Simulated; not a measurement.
# B interstitial in CaF₂: how the atoms around it move

A B interstitial in CaF₂, a crystal with space group Fm3̄m: charge state −1, in a supercell of 82 atoms. The atoms were relaxed with PBEsol.

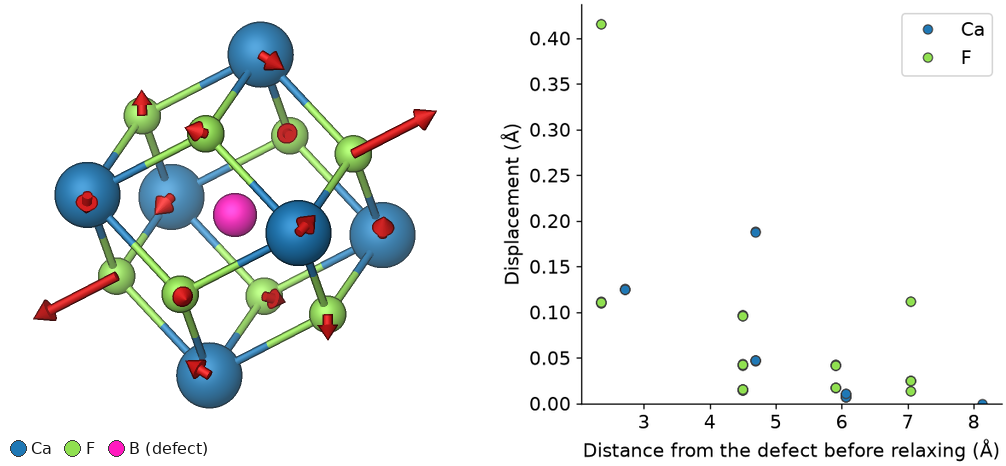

Left: the surroundings of the defect before relaxing, with arrows 4 times as long as the displacements. Right: how far each other atom moves.

The nearest neighbours of the B atom are eight F. Their distance from it grows from 2.35 to 2.51 Å on average. They don't all do so alike: afterwards they lie between 2.43 and 2.76 Å away. Six Ca from farther out come as near as that, 2.67 Å away. The largest displacement of another atom is 0.42 Å; beyond 5.7 Å, half the shortest distance between a defect and its periodic image, no atom moves by more than 0.12 Å.

Measured cost: 3.5 min on 4 threads of Arm Neoverse V2, shared host (relaxation of atoms, PBEsol, Ca27BF54, 82 atoms, charge -1, k-mesh 1×1×1, cutoff 420 eV).
